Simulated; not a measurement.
# Angle-resolved view of the (100) face of fcc Rh (6-atom slab)

Aim: the bands that angle-resolved photoemission would see on the (100) face of fcc Rh (6-atom slab), and the vacuum level.

Method: DFT, LDA, plane-wave PAW, default files, scalar-relativistic, in the first sound run; inputs show where later runs differ.

The database entry behind the starting cell differs from later determinations by our own check (an axis about 0.2 % short against later determinations), so it need not match the best structure at ambient conditions.

## (1) Starting point

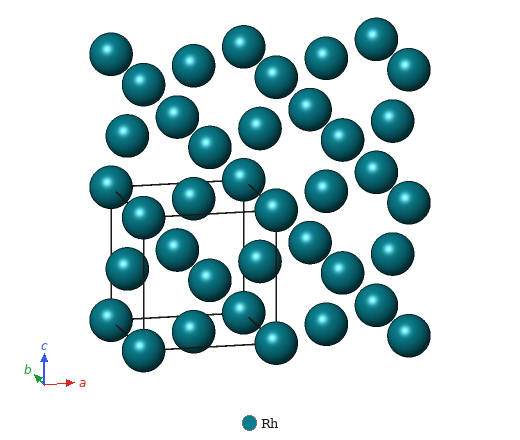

Start, viewed slightly off an axis; rhodium blue. 2×1×2 cells are drawn. This picture shows the conventional cell, with its axes. Some periodic images of atoms are drawn too.

## (2) The crystal that the slab is cut from

The crystal itself, as given and without relaxation, is the reference for what the surface changes.

The input, input.yaml:

```yaml
crystal:
  lattice:
    - [0.0, 1.89785, 1.89785]
    - [1.89785, 0.0, 1.89785]
    - [1.89785, 1.89785, 0.0]
  atoms:
    - { symbol: Rh, position: [0.0, 0.0, 0.0] }
kpoints:
  mp_grid: { grid: [18, 18, 18] }
scf:
  occupations: { method: fermi_dirac, width: 0.05 }
  n_extra_bands: 12
hamiltonian:
  xc: lda
  pseudopotentials: { kind: paw }
output:
  forces: true
  stress: true
  efg: { contact_densities: true }
  dos:
    projected: true
    de: 0.05
    e_range: [-30, 12]
    nscf_kmesh: { grid: [24, 24, 24] }
```

Command:

```
$ dft run input.yaml --threads 4 --pin off --max-ram 12288MiB --backend cpu --events-out ev --progress --plain --runs-dir out
```

Numbers of over 12 decimals in the logs are rounded to 6 here.

The program printed:

```text
scf.n_extra_bands = 12 over 9 filled bands (N_el = 17.0): the run solves 21 bands
Rh: output.efg is read without spin–orbit coupling, which moves field gradients at and beside such atoms by some per cent and up to a factor of two; PAW files take it under magnetization.noncollinear and magnetization.spin_orbit
Engine: dft, aarch64-unknown-linux-gnu
Pseudopotentials: kind: paw
Pseudopotential: Rh, paw, valence charge 17, recommended cutoff 420 eV (normal), Rh.paw
Functional definition: SPW92
  exchange = slater_x
  correlation = pw_c
Crystal: 1 atoms, lattice volume = 13.671 Å³
Basis set: ecut = 420 eV, 283 PW (Γ)
Bands: 21, of which v1, the nominal top of the filled ones, is band 9 counted from 1 (8 counted from 0)
Symmetry: 48 space group operations
Space group: Fm-3m (ITA 225), of the structure as read, at distance tolerance 2.4e-5 Å
k-points: 195 of 5832
Non-local potential: Rh, projectors of the file, l = 0: 3, l = 1: 2, l = 2: 2, l = 3: 1
PAW form: soft (Blöchl's): semilocal exchange-correlation on the pseudo side does not see the compensation charge
PAW frozen core: Rh, regenerated for the run's functional, and the local potential with it (the file was generated under x = pbe(κ = 0.804, μ = 0.219515), c = pbe(β = 0.066725))
PAW one-centre angular grid: Rh, 590 points (default); XC on 64 Gauss nodes
Initial density: superposition of atomic densities (neutral atoms: chi_scale 0, normalization atom), corrected by the library's trained network
Initial wavefunctions: pseudopotential atomic-orbital guess
Functional: x = slater, c = lda
SCF iter   1: F=—  HF=-6278.643487 eV  |F-HF|=—  |Δ(HF+E_count)|=         —  Δρ=1.08e-2  dr2=9.38e-3  ethr=1.77e-3  ⟨swp⟩=5.1  Hψ=19726  notcnv=0  defer=679
preconditioner: auto → none  [metal: Δε(μ)=0.008 eV  Ē_g=28.024 eV  σ=0.050 eV  W_gap=0.04  n_scr=0 (ndim 8)  ℏωp=30.1 eV  f_vac=0.000  D(μ)=1.31/eV (n_scr^D=14)]
SCF iter   2: F=—  HF=-6278.640606 eV  |F-HF|=—  |Δ(HF+E_count)|=   2.88e-3  Δρ=4.80e-3  dr2=1.13e-3  ethr=5.51e-5  ⟨swp⟩=2.2  Hψ=6829  notcnv=0  defer=1259
SCF iter   3: F=—  HF=-6278.640318 eV  |F-HF|=—  |Δ(HF+E_count)|=   2.88e-4  Δρ=2.37e-3  dr2=1.38e-4  ethr=6.67e-6  ⟨swp⟩=2.7  Hψ=4433  notcnv=0  defer=1259
SCF iter   4: F=—  HF=-6278.640289 eV  |F-HF|=—  |Δ(HF+E_count)|=   2.88e-5  Δρ=1.55e-4  dr2=8.98e-7  ethr=8.13e-7  ⟨swp⟩=1.9  Hψ=3017  notcnv=0  defer=1259
SCF iter   5: F=—  HF=-6278.640291 eV  |F-HF|=—  |Δ(HF+E_count)|=   1.95e-6  Δρ=5.70e-5  dr2=2.08e-7  ethr=5.28e-9  ⟨swp⟩=2.4  Hψ=3768  notcnv=0  defer=1259
SCF iter   6: F=-6278.640291 eV  HF=-6278.640291 eV  |F-HF|=5.06e-9  |Δ(HF+E_count)|=   7.20e-8  Δρ=9.57e-6  dr2=7.20e-9  ethr=5.88e-10  ⟨swp⟩=9.5  Hψ=18984  notcnv=0
SCF 1 converged in 6 iterations: F = -6278.640291 eV  dr2 = 7.20e-9
  greatest PAW one-centre occupation: 1.000 electrons in one spin orbital (limit 2), on the Rh atom at site 0 (counted from 0), in its partial waves of l = 0
NSCF: frozen V_eff on 413 k-points
SCF converged after 6 iterations
Free energy (F): -6278.640291 eV
Harris-Foulkes:  -6278.640291 eV  (|F-HF|=5.06e-9)
Internal energy: -6278.629471 eV  (E = F + TS)
E sigma→0 (E₀):  -6278.634881 eV
Entropy (-TS):   -0.010820 eV (-10.820 meV/atom)
Fermi energy:    22.234056 eV
--- Per-component energies (eV) ---
  E_band       = -87.789450
  E_kinetic    = 573.452349
  E_local      = -1560.873680  (includes V_loc(G=0)·N_el)
  E_nonlocal   = 360.153413
  E_hartree    = 545.842037
  E_xc         = -220.709910
  E_vxc        = -278.281894  (∫ρ·V_xc dr)
  E_paw        = -3463.760698  (= ΣΔE_a)
  E_vpaw       = -273.928111  (= ΣTr[D̂ρ^β])
  E_aug_tail   = 0.000736  (compensation charges beyond the density's cutoff)
  E_ewald      = -2513.356200
  E_core_change = 0.622482  (= ΣΔE_core)
  E_smearing   = -0.010820  (= −TS)
  E_closure    = -0.000000  (closes the sum)
  Σ components = -6278.640291   (vs F -6278.640291, Δ=0.00e0)
--- Forces (eV/Å), atoms counted from 1 ---
  atom   1  Rh     0.00000000    -0.00000000    -0.00000000
  max |Σ_I F_I| component: 3.45e-31 eV/Å
--- Stress (GPa, compression-positive) ---
       -9.705724       0.000000       0.000000
        0.000000      -9.705724      -0.000000
       -0.000000       0.000000      -9.705724
  P = ⅓ Tr σ = -9.7057 GPa (-97.057 kbar)
--- PAW observables at the nuclei: V_zz in 10²¹ V/m², potentials from the cell's mean, atoms counted from 1 ---
  atom   1  Rh V_zz =    -0.000000   η = 0.0000   by run symmetry: forbidden
            electrostatic potential = -7029.838436 V   contact ρ = 786618.172001 e/Å³
--- Band table (eV; the first three rows and the last of 195) ---
  k-point 0: bands = [... 5 lower, 19.0902, 19.0902, 19.0902, 21.2313, 21.2313, 38.0108, 43.3167, 43.3167, ... 8 higher]
  k-point 1: bands = [... 5 lower, 19.0342, 19.1400, 19.1400, 21.2032, 21.2032, 38.1925, 42.6747, 43.5012, ... 8 higher]
  k-point 2: bands = [... 5 lower, 18.8942, 19.2702, 19.2702, 21.1427, 21.1427, 38.6804, 41.2983, 44.0322, ... 8 higher]
  k-point 194: bands = [... 5 lower, 17.9203, 18.8508, 21.0805, 23.2317, 31.0658, 32.5433, 33.3754, 34.9648, ... 8 higher]
```

It took 3.1 s on 4 threads of Arm Neoverse V1, shared host; peak memory 0.26 GiB; 8.7 s of CPU time.

Reading the cycles: dr2 is the Hartree energy of the density residual (eV), the measure of convergence; HF is the Harris–Foulkes estimate of the energy, which meets the free energy F at convergence.

This step gave:

```yaml
free_energy: -6278.6403 eV
energy_at_zero_smearing: -6278.6349 eV
smearing_term_ts: 0.01082 eV
fermi_energy: 22.23 eV
symmetry_operations: 48
pressure: -9.706 GPa
zero_of_energy: Fermi level
share_of_occupied_states_in_no_projected_shell: 0.012 of the occupied states in the window
dos_at_the_fermi_level: 1.284 states/eV/cell
```

The DOS has structure finer than the step of the table below, so its rows give means over 1 eV, whole bins alone (the curve runs from -9.57 to 11.9 eV). Peaks (eV: height): total -5.4: 2.21, -2.8: 2.67, -1.2: 1.63, 0.5: 2.28; Rh 4d -5.4: 1.89, -2.8: 2.51, -1.2: 1.55, 0.5: 2.22; Rh 5s -5.5: 0.331, -2.8: 0.110, 3.0: 0.112, 8.5: 0.443; Rh 5p* -2.8: 0.0458, 5.8: 0.111.

* holds the states left over by the projection beside any projected weight of its own. The DOS by E, zero at the Fermi level; means over each step; values in states/eV/cell:

```
E (eV)   total    Rh 4d   Rh 5s   Rh 5p*
    -9       0        0       0        0
    -8  0.0193   6.9e-5  0.0191   1.6e-4
    -7  0.0859  0.00389  0.0803  0.00165
    -6   0.910    0.679   0.223  0.00793
    -5    1.57     1.41   0.146   0.0163
    -4    1.28     1.21  0.0497   0.0209
    -3    1.87     1.74  0.0938   0.0346
    -2    1.29     1.19  0.0687   0.0323
    -1    1.37     1.30  0.0497   0.0263
     0    1.44     1.38  0.0425   0.0149
     1   0.777    0.697  0.0663   0.0136
     2   0.234    0.107  0.0952   0.0316
     3   0.243   0.0754   0.110   0.0570
     4   0.242   0.0507   0.107   0.0846
     5   0.224   0.0315  0.0900    0.103
     6   0.194   0.0178  0.0655    0.110
     7   0.151  0.00885  0.0404    0.101
     8   0.114  0.00559  0.0462   0.0621
     9   0.408   0.0209   0.228    0.160
    10   0.291  0.00802  0.0808    0.203
    11   0.270  0.00491  0.0542    0.211
```

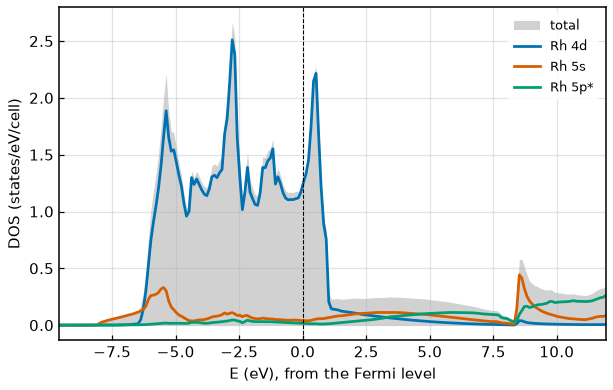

DOS, plotted against E.

Maxima picked by a test of local sharpness, so broad peaks and shoulders can be missing; peaks within 0.45 eV of a curve's cut are left out. Valence peaks, by row:

| photon energy (eV) | binding energy (eV) | height (% of the maximum within 13 eV) | main shell | its share (%) |
| --- | --- | --- | --- | --- |
| 21.2 | 5.25 | 75.41 | Rh 4d | 99.72 |
| 21.2 | 2.8 | 100 | Rh 4d | 99.76 |
| 21.2 | 1.3 | 73.08 | Rh 4d | 99.76 |
| 100 | 5.35 | 81.55 | Rh 4d | 87.6 |
| 100 | 2.8 | 100 | Rh 4d | 95.5 |
| 100 | 1.3 | 72.42 | Rh 4d | 96.37 |
| 250 | 5.3 | 76.36 | Rh 4d | 97.9 |
| 250 | 2.8 | 100 | Rh 4d | 99.22 |
| 250 | 1.3 | 72.97 | Rh 4d | 99.36 |
| 1487 | 5.3 | 76.87 | Rh 4d | 96.81 |
| 1487 | 2.8 | 100 | Rh 4d | 98.77 |
| 1487 | 1.3 | 72.92 | Rh 4d | 98.99 |
| 5415 | 5.35 | 85.47 | Rh 4d | 81.03 |
| 5415 | 2.8 | 100 | Rh 4d | 92.58 |
| 5415 | 1.3 | 72.04 | Rh 4d | 93.91 |

Recipe: projected DOS times atomic cross section and asymmetry factor (linear light, 0° from the polarisation), occupied states only, Fermi edge at 20 K, a Lorentzian width of 0.1 eV growing by 0.03 eV per eV of binding energy, and a resolution of 0.35 eV. Curves are cut 10 eV under the photon energy, above any shell that the free atom's threshold puts out of reach, or at the lower edge of the window: 9.6 eV at 21.2 eV, 9.6 eV at 100 eV, 9.6 eV at 250 eV, 9.6 eV at 1486.7 eV and 9.6 eV at 5414.7 eV. Matrix elements of the solid and inelastic losses aren't modelled, nor non-dipole terms, which matter above 3 keV.

Share of each shell in the spectrum's area (%), by photon energy:

```
shell  21.2 eV  100 eV  250 eV  1486.7 eV  5414.7 eV
Rh 5s      0.1     7.7     1.3        2.0       12.1
Rh 4d     99.7    92.2    98.6       97.9       87.6
```

Cross sections used, in Mb an electron:

```csv
shell,21.2 eV,100 eV,250 eV,1486.7 eV,5414.7 eV
Rh 5s,0.015,0.015,0.0046,2.5e-4,2.2e-5
Rh 4d,3.0,0.025,0.053,0.0015,2.4e-5
```

At this lattice the functional leaves a pressure of -9.7 GPa, which narrows the bands against the functional's own equilibrium. At the Fermi level the DOS is 1.28 states/eV a cell, and on the broadened curves Rh 4d holds 96 % of the total there.

## (3) Relaxing the atoms

System of this step: Rh. The cell holds 6 atoms: 6 Rh. Cell: a = 2.684 Å, b = 3.796 Å, c = 22.489 Å, α = 90.0°, β = 90.0°, γ = 135.0°. It derives from Rh. How the cell was made: stoichiometric; both faces alike. Regions: L1, 1 atom (1 Rh); L2, 1 atom (1 Rh); L3, 1 atom (1 Rh); mid, 1 atom (1 Rh); rest, 2 atoms (2 Rh). Vacuum lies along c.

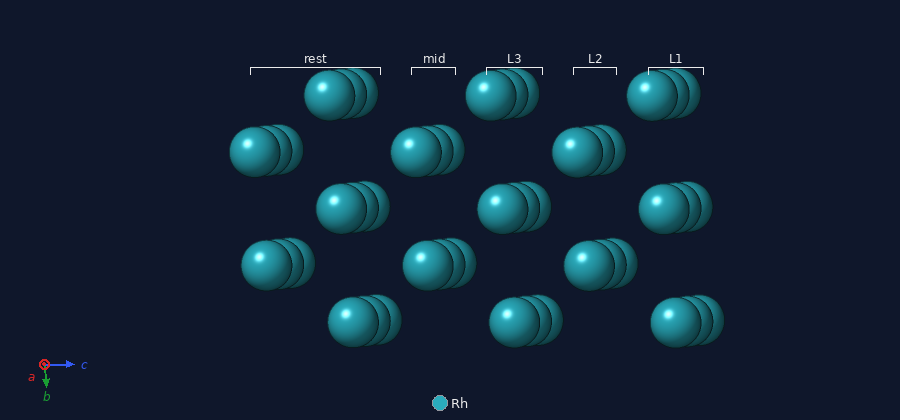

The cell of this step (rhodium blue). 2×2×1 cells are drawn. Some periodic images of atoms are drawn too.

Levels and vacuum steps follow bond lengths, so the atoms are relaxed first. 2 atoms are held to stand for the bulk.

The input, input.yaml:

```yaml
crystal:
  lattice:
    - [2.6839652093, 0.0, 0.0]
    - [-2.6839652093, 2.6839652093, 0.0]
    - [0.0, 0.0, 22.48925]
  atoms:
    - { symbol: Rh, position: [1.0, 1.0, 0.71097302] }
    - { symbol: Rh, position: [1.0, 0.5, 0.626583812] }
    - { symbol: Rh, position: [1.0, 1.0, 0.542194604] }
    - { symbol: Rh, position: [1.0, 0.5, 0.457805396] }
    - { symbol: Rh, position: [1.0, 1.0, 0.373416188] }
    - { symbol: Rh, position: [1.0, 0.5, 0.28902698] }
kpoints:
  mp_grid: { grid: [16, 16, 1] }
scf:
  occupations: { method: fermi_dirac, width: 0.05 }
  n_extra_bands: 8
hamiltonian:
  xc: lda
  pseudopotentials: { kind: paw }
output:
  forces: true
  write_potential: true
  volumetric_format: []
relax:
  f_tol: 0.03
  max_steps: 45
  constraints: [{ sites: [2, 3] }]
```

The program printed:

```text
[...]
Crystal: 6 atoms, lattice volume = 162.005 Å³
Basis set: ecut = 420 eV, 3183 PW (Γ)
Bands: 59, of which v1, the nominal top of the filled ones, is band 51 counted from 1 (50 counted from 0)
Symmetry: 16 space group operations
[...]
k-points: 45 of 256
[...]
SCF iter   1: F=—  HF=-37669.043056 eV  |F-HF|=—  |Δ(HF+E_count)|=         —  Δρ=1.05e-2  dr2=4.33e-1  ethr=1.77e-3  ⟨swp⟩=8.8  Hψ=11988  notcnv=0  defer=5
[...]
SCF iter   6: F=-37668.999481 eV  HF=-37668.999493 eV  |F-HF|=1.16e-5  |Δ(HF+E_count)|=   2.35e-6  Δρ=7.24e-5  dr2=1.55e-5  ethr=2.21e-8  ⟨swp⟩=13.7  Hψ=27596  notcnv=0
SCF 1 converged in 6 iterations: F = -37668.999481 eV  dr2 = 1.55e-5
  Residual-converged pass: ⟨swp⟩=1.1  Hψ=2838  notcnv=0  max |occ|·‖R‖ = 7.1e-9 eV (tolerance 1.0e-8 eV)  dr2=1.55e-5  dr2_onsite=7.83e-7  max |Δocc| = 1.6e-10
[...]
relax step   1: F+E_penalty+E_count = -37668.99948145 eV  Δ(F+E_penalty+E_count) = +0.000e0 eV  max|allowed force component| = 1.101e0 eV/Å  Δτ_max = 0.0000 Å  (6 SCF iters, dr2 threshold 2.25e-5 eV, accepted)
[...]
SCF iter   1: F=—  HF=-37669.296279 eV  |F-HF|=—  |Δ(HF+E_count)|=         —  Δρ=2.62e-2  dr2=5.02e0  ethr=3.10e-3  ⟨swp⟩=6.3  Hψ=7321  notcnv=0  defer=4
[...]
SCF iter   6: F=-37669.165411 eV  HF=-37669.165424 eV  |F-HF|=1.34e-5  |Δ(HF+E_count)|=   2.26e-5  Δρ=8.69e-5  dr2=2.88e-5  ethr=7.43e-8  ⟨swp⟩=12.2  Hψ=28150  notcnv=0
SCF 2 converged in 6 iterations: F = -37669.165411 eV  dr2 = 2.88e-5
[...]
relax step   2: F+E_penalty+E_count = -37669.16541105 eV  Δ(F+E_penalty+E_count) = -1.659e-1 eV  max|allowed force component| = 3.117e-1 eV/Å  Δτ_max = 0.1970 Å  (6 SCF iters, dr2 threshold 7.57e-5 eV, accepted)
SCF iter   1: F=—  HF=-37669.176278 eV  |F-HF|=—  |Δ(HF+E_count)|=         —  Δρ=3.23e-3  dr2=6.57e-2  ethr=8.71e-4  ⟨swp⟩=3.3  Hψ=4275  notcnv=0  defer=15
[...]
SCF iter   5: F=-37669.174644 eV  HF=-37669.174643 eV  |F-HF|=3.70e-7  |Δ(HF+E_count)|=   6.92e-6  Δρ=4.13e-5  dr2=3.09e-6  ethr=5.95e-9  ⟨swp⟩=13.5  Hψ=25986  notcnv=0
SCF 3 converged in 5 iterations: F = -37669.174644 eV  dr2 = 3.09e-6
[...]
relax step   3: F+E_penalty+E_count = -37669.17464353 eV  Δ(F+E_penalty+E_count) = -9.232e-3 eV  max|allowed force component| = 1.312e-2 eV/Å  Δτ_max = 0.0266 Å  (5 SCF iters, dr2 threshold 6.07e-6 eV, accepted)
iter 1 solved again at ethr=3.03e-9 eV; its pass at ethr=3.10e-3 eV (dr2=3.09e-6 eV) is discarded
[...]
SCF iter   4: F=-37669.174646 eV  HF=-37669.174646 eV  |F-HF|=1.22e-8  |Δ(HF+E_count)|=   1.99e-7  Δρ=2.96e-6  dr2=2.00e-8  ethr=9.80e-11  ⟨swp⟩=11.0  Hψ=21369  notcnv=0
SCF 4 converged in 4 iterations: F = -37669.174646 eV  dr2 = 2.00e-8
relax step   4: F+E_penalty+E_count = -37669.17464553 eV  Δ(F+E_penalty+E_count) = -2.005e-6 eV  max|allowed force component| = 1.312e-2 eV/Å  Δτ_max = 0.0000 Å  (4 SCF iters, accepted)
NSCF: frozen V_eff on 45 k-points
the band table was solved once a step of the walk had ended and its energy, with any forces and stress, was formed, with the checks that follow a solve (11339 applications of the Hamiltonian). They found nothing against the state; the energy, forces and stress were not computed again (output.eigenvalues in the input reference)
WARN: The output density's exchange-correlation potential varies sharply where the density is thin. Do not read a vacuum level from v_tot or v_xc, or from such a field of the output density. On a cell that repeats whose density bears no net charge and no dipole along the vacuum's axis use v_es (v_loc + v_h of the components); under efield.dipole_correction with no amplitude use v_es + v_field, which holds any externa [...]
SCF converged after 4 iterations
Free energy (F): -37669.174646 eV
[...]
Internal energy: -37669.107765 eV  (E = F + TS)
E sigma→0 (E₀):  -37669.141205 eV
Entropy (-TS):   -0.066881 eV (-11.147 meV/atom)
Fermi energy:    8.584087 eV
[...]
--- Forces (eV/Å), atoms counted from 1 ---
  atom   1  Rh    -0.00000000     0.00000000     0.00489658
  atom   2  Rh    -0.00000000     0.00000000    -0.01311509
  atom   3  Rh    -0.00000000    -0.00000000    -0.18934790
  atom   4  Rh    -0.00000000    -0.00000000     0.18934790
  atom   5  Rh    -0.00000000     0.00000000     0.01311509
  atom   6  Rh    -0.00000000    -0.00000000    -0.00489658
  max |Σ_I F_I| component: 7.81e-18 eV/Å
--- Band table (eV; the first three rows and the last of 45) ---
  k-point 0: bands = [... 47 lower, 7.6404, 7.9106, 7.9106, 8.1960, 8.7087, 8.7195, 8.9259, 8.9259, ... 4 higher]
  k-point 1: bands = [... 47 lower, 7.6335, 7.6600, 7.7431, 8.3480, 8.4987, 8.6072, 8.9117, 9.0542, ... 4 higher]
  k-point 2: bands = [... 47 lower, 7.6143, 7.6545, 7.6640, 8.2519, 8.2524, 8.4162, 8.4266, 8.9350, ... 4 higher]
  k-point 44: bands = [... 47 lower, 9.0416, 9.4045, 9.4045, 9.5666, 9.5666, 10.0173, 10.0173, 12.5418, ... 4 higher]
--- Relaxed structure (4 steps of the walk, 4 accepted, 0 SCFs on fresh bases) ---
  F+E_penalty+E_count = -37669.17464553 eV   max|allowed force component| = 1.312e-2 eV/Å
  atoms:
    - { symbol: Rh, position: [1.0, 1.0, 0.703394] }
    - { symbol: Rh, position: [1.0, 0.5, 0.624733] }
    - { symbol: Rh, position: [1.0, 1.0, 0.542195] }
    - { symbol: Rh, position: [1.0, 0.5, 0.457805396] }
    - { symbol: Rh, position: [1.0, 1.0, 0.375267] }
    - { symbol: Rh, position: [1.0, 0.5, 0.296606] }
```

The job ended after 20 s (4 threads; peak memory 0.61 GiB).

Relaxation path:

```
step  energy less that of the first step (eV)  largest force component (eV/Å)
   1                                   0.0000                          1.1008
   2                                  -0.1659                          0.3117
   3                                  -0.1752                          0.0131
   4                                  -0.1752                          0.0131
```

The run keeps the 16 symmetry operations that it works with, so distortions that break them were not tested.

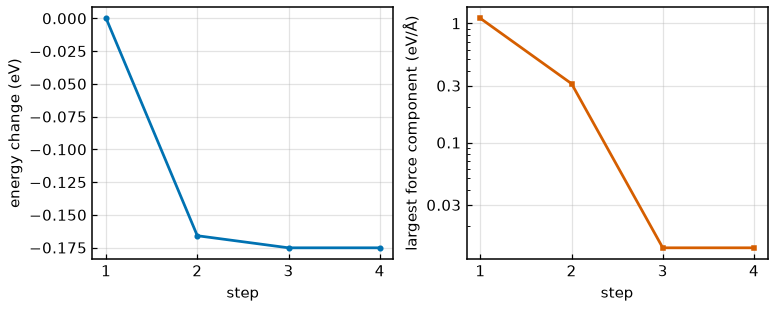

Energy and largest force along the relaxation.

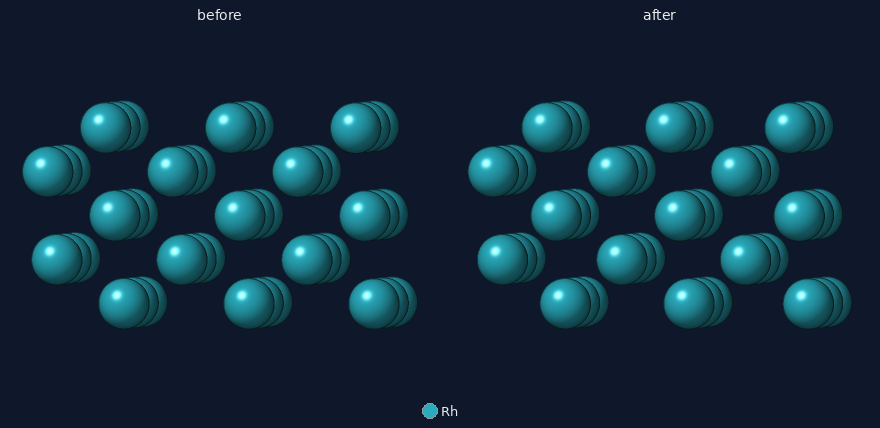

Before and after, at one scale.

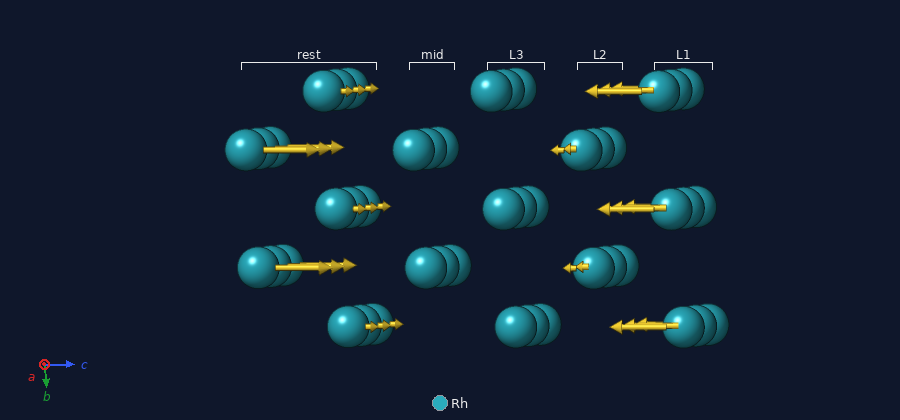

Displacements in the relaxation, exaggerated; the longest in the cell stands for 0.17 Å. 2×2×1 cells are drawn. Some periodic images of atoms are drawn too.

The atoms that moved most (Å):

```csv
atom,dx,dy,dz,length
Rh6,0.000,0.000,0.170,0.170
Rh1,0.000,0.000,-0.170,0.170
Rh5,0.000,0.000,0.042,0.042
Rh2,0.000,0.000,-0.042,0.042
```

Final coordinates:

```xyz
6
Lattice="2.6840 0.0000 0.0000 -2.6840 2.6840 0.0000 0.0000 0.0000 22.4892" Properties=species:S:1:pos:R:3
Rh    0.0000    2.6840   15.8188
Rh    1.3420    1.3420   14.0498
Rh    0.0000    2.6840   12.1935
Rh    1.3420    1.3420   10.2957
Rh    0.0000    2.6840    8.4395
Rh    1.3420    1.3420    6.6705
```

Numbers from this step:

```
free energy               : -37669.1746 eV
energy at zero smearing   : -37669.1412 eV
smearing term TS          : 0.06688 eV
Fermi energy              : 8.584 eV
symmetry operations       : 16
work function, upper face : 5.468 eV
work function, lower face : 5.468 eV
```

The relaxation ends 29 meV an atom lower, with a largest force component of 0.013 eV/Å on the free atoms.

[end of part 1 of 3]

[Logs are printed without paths, hosts, clocks, repeated set-up lines and the standing remarks that a program may print on its own settings, such as how far it seeks lower states.]

[Hosts, paths, dates, database ids (printed as entryN), source tags and the programs' standing remarks are cut or masked in the printed files.]

[Maps of the electrostatic potential energy from the program leave out the sawtooth potential of an applied field or a dipole correction, so their vacuum need not be flat; work functions include it.]
